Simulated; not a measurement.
## Si$_{4}$C$_{4}$Cl: geometry relaxation (part 1 of 3)

System: Si$_{4}$C$_{4}$Cl (slab, 9 atoms in the cell).
Method: DFT PBE, scalar-relativistic, plane waves, PAW, PAW set soft_1, spin-polarised.

The structure derives from an entry of the Crystallography Open Database. The input holds or restrains some coordinates. Forces given for the steps count only the free coordinates.

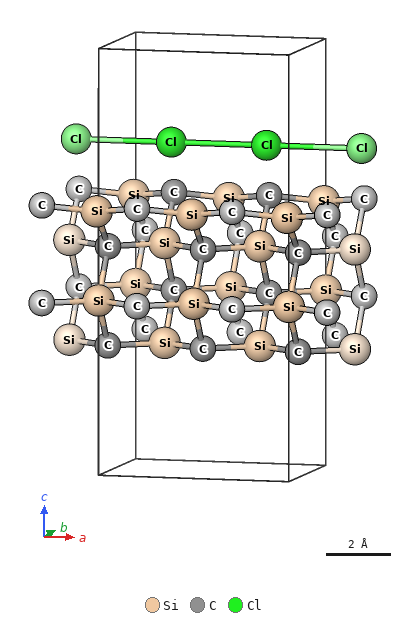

**Figure 1.** The input geometry (ball-and-stick view of the 2 × 1 repeat of the cell, with the vacuum cut short, seen slightly off an axis; neighbours outside the cell are drawn fainter). An atom can appear more than once, as a periodic image.

Input file:
```yaml
crystal:
  lattice:
    - [3.0967389898, 0.0, 0.0]
    - [0.0, 4.3794502785, 0.0]
    - [0.0, 0.0, 20.1332077354]
  atoms:
    - { symbol: Si, position: [0.5, 0.5, 0.1986767361] }
    - { symbol: C, position: [0.0, 0.25, 0.1986767361] }
    - { symbol: Si, position: [0.0, 0.0, 0.2755829855] }
    - { symbol: C, position: [0.5, 0.75, 0.2755829855] }
    - { symbol: Si, position: [0.5, 0.4971399429, 0.3554907314] }
    - { symbol: C, position: [0.0, 0.2559422922, 0.3541649494] }
    - { symbol: Si, position: [0.0, 0.9498901297, 0.4168952609] }
    - { symbol: C, position: [0.5, 0.7547377184, 0.4288043837] }
    - { symbol: Cl, position: [0.6666666667, 1.2547377184, 0.521189066], spin: 1.0 }
basis:
  ecutwfc: 420
kpoints:
  mp_grid: { grid: [9, 6, 1] }
hamiltonian:
  xc: pbe
  pseudopotentials: { kind: paw, paw: { folder: soft_1 } }
scf:
  occupations: { method: gaussian, width: 0.05 }
output:
  forces: true
  eigenvalues: true
  populations: true
magnetization:
  spin_polarized: true
relax:
  adjacent_minimum: "off"
  f_tol: 0.025
  max_steps: 16
  constraints: [{ sites: [0, 1, 2, 3, 4, 5, 6, 7] }, { sites: [8], fix: xy }]
efield:
  axis: 3
  dipole_correction: true
  ramp_width: 0.04
```

Launched with:
```bash
dft run input.yaml --threads 2 --pin off --max-ram 6144MiB --backend cpu --events-out ev --progress --plain --runs-dir out
```

The program's output:
```
Engine: dft, aarch64-unknown-linux-gnu
Pseudopotentials: kind: paw
Pseudopotential: Si, paw, valence charge 4, recommended cutoff 420 eV (normal), [file]
Pseudopotential: C, paw, valence charge 4, recommended cutoff 420 eV (normal), [file]
Pseudopotential: Cl, paw, valence charge 7, recommended cutoff 420 eV (normal), [file]
Functional definition: PBE
  parameter kappa = 0.804
  parameter beta = 0.06672455060314922
  exchange = pbe_x(kappa = kappa, mu = beta*pi^2/3)
  correlation = pbe_c(beta = beta)
Crystal: 9 atoms, lattice volume = 273.047 Å³
Basis set: ecut = 420 eV, 5299 PW (Γ), exchange–correlation on 48×60×270 points (8 copies of the dense FFT grid, shifted against one another)
Bands: 29, of which v1, the nominal top of the filled ones, is band 20 counted from 1 (19 counted from 0)
Symmetry: 1 space group operations
k-points: 28 of 54 (time reversal used)
Non-local potential: Si, projectors of the file, l = 0: 2, l = 1: 2, l = 2: 1
Non-local potential: C, projectors of the file, l = 0: 2, l = 1: 2, l = 2: 1
Non-local potential: Cl, projectors of the file, l = 0: 2, l = 1: 2, l = 2: 1
PAW form: soft (Blöchl's): semilocal exchange-correlation on the pseudo side does not see the compensation charge
PAW one-centre angular grid: Si, 110 points (default); XC on 64 Gauss nodes
PAW one-centre angular grid: C, 110 points (default); XC on 64 Gauss nodes
PAW one-centre angular grid: Cl, 110 points (default); XC on 64 Gauss nodes
Initial density: superposition of atomic densities (neutral atoms: chi_scale 0, normalization atom)
Starting moments: Σ|m| = 1 μB on 1 of 9 sites
Initial wavefunctions: pseudopotential atomic-orbital guess
Functional: x = pbe(κ = 0.804, μ = 0.2195149727645171), c = pbe(β = 0.06672455060314922)
SCF iter   1: F=—  HF=-4631.215552 eV  |F-HF|=—  |Δ(HF+E_count)|=         —  Δρ=4.49e-2 (↑4.49e-2 ↓4.38e-2)  dr2=3.32e1  dr2_m=4.64e-2  M=0.777 μB ∫|m|=0.817 μB  β_m=0.30  ethr=3.10e-3  p=0.000 e·Å  D=2.00e-7 V/Å  ΔV_dip=-0.00 eV  dr2_dipole=5.72e-3  V_vac-E_F(+/−)=8.16/8.16 eV  ⟨swp⟩=10.0  Hψ=11798  notcnv=0  defer=42
efield: sawtooth ramp at fractional position 0.8399 (placed from the atoms, in the widest stretch of the axis that holds none; the zero of the levels goes with the place), width 0.0400; the density the first Hamiltonian is built on has a dipole p = 0.000 e·Å; the dipole correction subtracts the counter field D = 2.00e-7 V/Å, which shifts the + side's vacuum level by -0.00 eV against the − side's; the planar-averaged density in the ramp window peaks in size at 5.6e-7 e/Å³
preconditioner: auto → LDOS  [metal: Δε(μ)=0.036 eV  Ē_g=11.457 eV  σ=0.050 eV  W_gap=0.39  n_scr=30 (ndim 8)  ℏωp=14.0 eV  f_vac=0.508  D(μ)=1.42/eV (n_scr^D=6)]
spin=Collinear: LDOS preconditioning applied to the charge; magnetization (m = ρ↑ − ρ↓) channel mixes plain (no charge-response kernel on spin).
SCF iter   2: F=—  HF=-4623.653384 eV  |F-HF|=—  |Δ(HF+E_count)|=    7.56e0  Δρ=1.89e-2 (↑1.89e-2 ↓1.67e-2)  dr2=7.05e0  dr2_m=3.02e-2  M=0.780 μB ∫|m|=0.844 μB  β_m=0.30  ethr=3.10e-3  p=-0.238 e·Å  D=-1.57e-1 V/Å  ΔV_dip=3.17 eV  dr2_dipole=1.74e0  V_vac-E_F(+/−)=8.00/4.82 eV  ⟨swp⟩=5.8  Hψ=5073  notcnv=0  defer=196  κ⁻¹=1.0e0(r=1)
preconditioner: auto → Resta (q_TF=auto, 1.973 Å⁻¹)  ε∞=2.7  [insulator: Δε(μ)=0.049 eV  Ē_g=10.616 eV  σ=0.050 eV  W_gap=0.51  n_scr=30 (ndim 8)  ℏωp=14.0 eV  f_vac=0.513  D(μ)=4.00/eV (n_scr^D=20)  ε∞_Penn≈2.7  vacuum switching on, ρ_ref=8.2e-3 e/Å³]
spin=Collinear: Resta preconditioning applied to the charge; magnetization (m = ρ↑ − ρ↓) channel mixes plain (no charge-response kernel on spin).
SCF iter   3: F=—  HF=-4624.389990 eV  |F-HF|=—  |Δ(HF+E_count)|=   7.37e-1  Δρ=2.37e-2 (↑1.57e-2 ↓2.37e-2)  dr2=2.64e1  dr2_m=1.82e-1  M=0.014 μB ∫|m|=0.119 μB  β_m=0.30  ethr=3.10e-3  p=0.024 e·Å  D=1.61e-2 V/Å  ΔV_dip=-0.32 eV  dr2_dipole=1.27e1  V_vac-E_F(+/−)=5.44/5.77 eV  ⟨swp⟩=4.7  Hψ=4532  notcnv=0  defer=224  κ⁻¹=2.8e-1(r=2)
SCF iter   4: F=—  HF=-4622.836253 eV  |F-HF|=—  |Δ(HF+E_count)|=    1.55e0  Δρ=1.11e-2 (↑8.61e-3 ↓1.11e-2)  dr2=2.01e0  dr2_m=3.77e-2  M=0.358 μB ∫|m|=0.389 μB  β_m=0.30  ethr=3.10e-3  p=-0.187 e·Å  D=-1.24e-1 V/Å  ΔV_dip=2.49 eV  dr2_dipole=1.78e-1  V_vac-E_F(+/−)=7.27/4.78 eV  ⟨swp⟩=3.8  Hψ=2766  notcnv=0  defer=176  κ⁻¹=2.2e-2(r=3)
SCF iter   5: F=—  HF=-4622.700208 eV  |F-HF|=—  |Δ(HF+E_count)|=   1.36e-1  Δρ=7.40e-3 (↑6.66e-3 ↓7.40e-3)  dr2=3.63e-1  dr2_m=1.51e-2  M=0.420 μB ∫|m|=0.445 μB  β_m=0.30  ethr=3.10e-3  p=-0.168 e·Å  D=-1.11e-1 V/Å  ΔV_dip=2.24 eV  dr2_dipole=2.86e-3  V_vac-E_F(+/−)=7.42/5.18 eV  ⟨swp⟩=2.6  Hψ=2150  notcnv=0  defer=169  κ⁻¹=1.5e-3(r=4)
SCF iter   6: F=—  HF=-4622.679100 eV  |F-HF|=—  |Δ(HF+E_count)|=   2.11e-2  Δρ=4.94e-3 (↑4.94e-3 ↓3.86e-3)  dr2=5.39e-1  dr2_m=7.25e-3  M=0.531 μB ∫|m|=0.549 μB  β_m=0.30  ethr=9.30e-4  p=-0.184 e·Å  D=-1.22e-1 V/Å  ΔV_dip=2.45 eV  dr2_dipole=2.02e-1  V_vac-E_F(+/−)=7.44/4.99 eV  ⟨swp⟩=3.0  Hψ=2917  notcnv=0  defer=174  κ⁻¹=2.6e-4(r=5)
SCF iter   7: F=—  HF=-4622.684655 eV  |F-HF|=—  |Δ(HF+E_count)|=   5.56e-3  Δρ=4.25e-3 (↑2.41e-3 ↓4.25e-3)  dr2=5.01e-1  dr2_m=8.88e-3  M=0.456 μB ∫|m|=0.478 μB  β_m=0.30  ethr=9.30e-4  p=-0.147 e·Å  D=-9.71e-2 V/Å  ΔV_dip=1.96 eV  dr2_dipole=2.41e-1  V_vac-E_F(+/−)=7.18/5.23 eV  ⟨swp⟩=2.1  Hψ=2012  notcnv=0  defer=173  κ⁻¹=1.9e-4(r=6)
SCF iter   8: F=—  HF=-4622.669423 eV  |F-HF|=—  |Δ(HF+E_count)|=   1.52e-2  Δρ=1.90e-3 (↑1.76e-3 ↓1.90e-3)  dr2=6.26e-2  dr2_m=5.70e-3  M=0.444 μB ∫|m|=0.466 μB  β_m=1.20  ethr=9.30e-4  p=-0.169 e·Å  D=-1.12e-1 V/Å  ΔV_dip=2.25 eV  dr2_dipole=2.26e-2  V_vac-E_F(+/−)=7.33/5.08 eV  ⟨swp⟩=1.4  Hψ=1701  notcnv=0  defer=173
Mixer restart at iter 8: flushing history
spin-set hold released at iteration 8 (site moments contracting): the magnetisation degrees of freedom join the quasi-Newton model from the next iteration; the mixer history was flushed
SCF iter   9: F=—  HF=-4622.725476 eV  |F-HF|=—  |Δ(HF+E_count)|=   5.61e-2  Δρ=4.91e-3 (↑4.91e-3 ↓4.69e-3)  dr2=2.57e0  dr2_m=1.77e-3  M=0.523 μB ∫|m|=0.540 μB  β_m=1.20  ethr=1.61e-4  p=-0.140 e·Å  D=-9.26e-2 V/Å  ΔV_dip=1.86 eV  dr2_dipole=1.28e0  V_vac-E_F(+/−)=7.14/5.27 eV  ⟨swp⟩=3.6  Hψ=2516  notcnv=0  defer=189  κ⁻¹=1.0e0(r=1)
density mixer auto → broyden: no gap read (density of states about μ 0.98 of a free-electron gas's, 30 screened modes)
SCF iter  10: F=—  HF=-4622.677285 eV  |F-HF|=—  |Δ(HF+E_count)|=   4.82e-2  Δρ=1.52e-3 (↑1.52e-3 ↓8.57e-4)  dr2=2.07e-2  dr2_m=2.83e-3  M=0.476 μB ∫|m|=0.496 μB  β_m=1.20  ethr=1.61e-4  p=-0.168 e·Å  D=-1.11e-1 V/Å  ΔV_dip=2.24 eV  dr2_dipole=9.00e-3  V_vac-E_F(+/−)=7.34/5.10 eV  ⟨swp⟩=3.3  Hψ=2196  notcnv=0  defer=191  κ⁻¹=7.7e-4(r=2)
SCF iter  11: F=—  HF=-4622.680559 eV  |F-HF|=—  |Δ(HF+E_count)|=   3.27e-3  Δρ=1.07e-3 (↑1.07e-3 ↓8.85e-4)  dr2=6.89e-3  dr2_m=1.99e-3  M=0.542 μB ∫|m|=0.561 μB  β_m=1.20  ethr=5.31e-5  p=-0.166 e·Å  D=-1.10e-1 V/Å  ΔV_dip=2.21 eV  dr2_dipole=2.64e-3  V_vac-E_F(+/−)=7.32/5.10 eV  ⟨swp⟩=1.4  Hψ=1940  notcnv=0  defer=179  κ⁻¹=1.2e-4(r=3)
SCF iter  12: F=—  HF=-4622.685075 eV  |F-HF|=—  |Δ(HF+E_count)|=   4.52e-3  Δρ=9.96e-4 (↑9.96e-4 ↓9.11e-4)  dr2=2.61e-3  dr2_m=2.02e-3  M=0.650 μB ∫|m|=0.670 μB  β_m=1.20  ethr=1.77e-5  p=-0.165 e·Å  D=-1.10e-1 V/Å  ΔV_dip=2.21 eV  dr2_dipole=5.56e-4  V_vac-E_F(+/−)=7.31/5.10 eV  ⟨swp⟩=2.1  Hψ=2542  notcnv=0  defer=179  κ⁻¹=7.8e-6(r=4)
SCF iter  13: F=—  HF=-4622.688417 eV  |F-HF|=—  |Δ(HF+E_count)|=   3.34e-3  Δρ=9.81e-4 (↑9.81e-4 ↓8.80e-4)  dr2=2.86e-3  dr2_m=1.92e-3  M=0.727 μB ∫|m|=0.752 μB  β_m=1.20  ethr=6.69e-6  p=-0.166 e·Å  D=-1.10e-1 V/Å  ΔV_dip=2.21 eV  dr2_dipole=7.03e-4  V_vac-E_F(+/−)=7.30/5.09 eV  ⟨swp⟩=2.3  Hψ=2453  notcnv=0  defer=179  κ⁻¹=1.8e-6(r=5)
SCF iter  14: F=—  HF=-4622.693129 eV  |F-HF|=—  |Δ(HF+E_count)|=   4.71e-3  Δρ=5.49e-4 (↑4.48e-4 ↓5.49e-4)  dr2=3.12e-3  dr2_m=4.05e-4  M=0.804 μB ∫|m|=0.848 μB  β_m=1.20  ethr=6.69e-6  p=-0.166 e·Å  D=-1.10e-1 V/Å  ΔV_dip=2.21 eV  dr2_dipole=3.32e-4  V_vac-E_F(+/−)=7.27/5.06 eV  ⟨swp⟩=2.0  Hψ=2580  notcnv=0  defer=179  κ⁻¹=1.7e-6(r=6)
SCF iter  15: F=—  HF=-4622.693343 eV  |F-HF|=—  |Δ(HF+E_count)|=   2.14e-4  Δρ=6.06e-4 (↑6.06e-4 ↓3.94e-4)  dr2=8.58e-4  dr2_m=4.97e-4  M=0.786 μB ∫|m|=0.838 μB  β_m=1.20  ethr=6.69e-6  p=-0.166 e·Å  D=-1.10e-1 V/Å  ΔV_dip=2.22 eV  dr2_dipole=1.79e-4  V_vac-E_F(+/−)=7.29/5.07 eV  ⟨swp⟩=1.3  Hψ=1646  notcnv=0  defer=179  κ⁻¹=1.7e-6(r=7)
SCF iter  16: F=—  HF=-4622.694478 eV  |F-HF|=—  |Δ(HF+E_count)|=   1.14e-3  Δρ=2.97e-4 (↑2.97e-4 ↓2.45e-4)  dr2=7.92e-4  dr2_m=1.04e-4  M=0.798 μB ∫|m|=0.876 μB  β_m=1.20  ethr=2.20e-6  p=-0.166 e·Å  D=-1.10e-1 V/Å  ΔV_dip=2.21 eV  dr2_dipole=1.54e-4  V_vac-E_F(+/−)=7.27/5.06 eV  ⟨swp⟩=2.1  Hψ=2440  notcnv=0  defer=179  κ⁻¹=1.5e-6(r=8)
SCF iter  17: F=—  HF=-4622.694566 eV  |F-HF|=—  |Δ(HF+E_count)|=   8.72e-5  Δρ=3.23e-4 (↑3.23e-4 ↓2.14e-4)  dr2=1.63e-3  dr2_m=1.23e-4  M=0.821 μB ∫|m|=0.929 μB  β_m=1.20  ethr=2.03e-6  p=-0.166 e·Å  D=-1.10e-1 V/Å  ΔV_dip=2.22 eV  dr2_dipole=6.71e-4  V_vac-E_F(+/−)=7.26/5.04 eV  ⟨swp⟩=2.0  Hψ=2563  notcnv=0  defer=179  κ⁻¹=3.4e-6(r=8)
SCF iter  18: F=—  HF=-4622.694764 eV  |F-HF|=—  |Δ(HF+E_count)|=   1.99e-4  Δρ=1.02e-4 (↑1.02e-4 ↓4.83e-5)  dr2=5.79e-5  dr2_m=6.00e-6  M=0.803 μB ∫|m|=0.901 μB  β_m=1.20  ethr=2.03e-6  p=-0.167 e·Å  D=-1.10e-1 V/Å  ΔV_dip=2.22 eV  dr2_dipole=1.69e-6  V_vac-E_F(+/−)=7.27/5.05 eV  ⟨swp⟩=2.3  Hψ=2515  notcnv=0  defer=177  κ⁻¹=8.3e-4(r=8)
SCF iter  19: F=—  HF=-4622.694782 eV  |F-HF|=—  |Δ(HF+E_count)|=   1.83e-5  Δρ=5.63e-5 (↑4.48e-5 ↓5.63e-5)  dr2=2.23e-5  dr2_m=5.14e-6  M=0.803 μB ∫|m|=0.905 μB  β_m=1.20  ethr=1.48e-7  p=-0.167 e·Å  D=-1.11e-1 V/Å  ΔV_dip=2.22 eV  dr2_dipole=9.17e-6  V_vac-E_F(+/−)=7.27/5.04 eV  ⟨swp⟩=2.5  Hψ=2908  notcnv=0  defer=177  κ⁻¹=5.7e-4(r=8)
SCF iter  20: F=—  HF=-4622.694760 eV  |F-HF|=—  |Δ(HF+E_count)|=   2.26e-5  Δρ=1.25e-4 (↑1.25e-4 ↓7.19e-5)  dr2=4.63e-5  dr2_m=2.16e-5  M=0.807 μB ∫|m|=0.912 μB  β_m=1.20  ethr=4.01e-8  p=-0.167 e·Å  D=-1.10e-1 V/Å  ΔV_dip=2.22 eV  dr2_dipole=2.51e-6  V_vac-E_F(+/−)=7.27/5.04 eV  ⟨swp⟩=19.4  Hψ=11705  notcnv=0  κ⁻¹=2.6e-4(r=8)
SCF iter  21: F=—  HF=-4622.694798 eV  |F-HF|=—  |Δ(HF+E_count)|=   3.83e-5  Δρ=9.09e-6 (↑9.09e-6 ↓8.79e-6)  dr2=8.72e-7  dr2_m=6.56e-8  M=0.803 μB ∫|m|=0.902 μB  β_m=1.20  ethr=4.01e-8  p=-0.167 e·Å  D=-1.10e-1 V/Å  ΔV_dip=2.22 eV  dr2_dipole=1.95e-7  V_vac-E_F(+/−)=7.27/5.05 eV  ⟨swp⟩=6.6  Hψ=8524  notcnv=0  κ⁻¹=3.3e-5(r=8)
SCF iter  22: F=—  HF=-4622.694798 eV  |F-HF|=—  |Δ(HF+E_count)|=   3.02e-8  Δρ=1.04e-5 (↑1.04e-5 ↓8.83e-6)  dr2=2.70e-7  dr2_m=1.84e-7  M=0.803 μB ∫|m|=0.902 μB  β_m=1.20  ethr=2.24e-9  p=-0.167 e·Å  D=-1.10e-1 V/Å  ΔV_dip=2.22 eV  dr2_dipole=4.01e-8  V_vac-E_F(+/−)=7.27/5.05 eV  ⟨swp⟩=4.3  Hψ=5467  notcnv=0  κ⁻¹=2.2e-5(r=8)
SCF iter  23: F=-4622.694799 eV  HF=-4622.694799 eV  |F-HF|=2.12e-8  |Δ(HF+E_count)|=   4.55e-7  Δρ=2.13e-6 (↑1.90e-6 ↓2.13e-6)  dr2=3.92e-8  dr2_m=6.59e-10  M=0.803 μB ∫|m|=0.901 μB  ethr=6.93e-10  p=-0.166 e·Å  D=-1.10e-1 V/Å  ΔV_dip=2.22 eV  dr2_dipole=7.56e-9  V_vac-E_F(+/−)=7.27/5.05 eV  ⟨swp⟩=4.9  Hψ=5574  notcnv=0
SCF 1 converged in 23 iterations: F = -4622.694799 eV  dr2 = 3.92e-8
  greatest PAW one-centre occupation: 0.917 electrons in one spin orbital (limit 2), on the Cl atom at site 8 (counted from 0), in its partial waves of l = 0
relax step   1: F+E_penalty+E_count = -4622.69479865 eV  Δ(F+E_penalty+E_count) = +0.000e0 eV  max|allowed force component| = 6.574e-1 eV/Å  Δτ_max = 0.0000 Å  (23 SCF iters, dr2 threshold 1.56e-5 eV, accepted)
Initial density: handed on by an earlier stage of this run
Starting moments: Σ|m| = 1 μB on 1 of 9 sites; this step starts from the density that it was given
Initial wavefunctions: those handed on with the density
iter 1 solved again at ethr=1.34e-4 eV; its pass at ethr=3.10e-3 eV (dr2=5.24e-2 eV) is discarded
```

Time and hardware: a run of the PBE relaxation behind this (9 atoms in its input) took 11 min of wall time on 2 threads of Arm Neoverse N1, with a peak memory of 1.1 GiB. The host was shared, and the program was a development build.
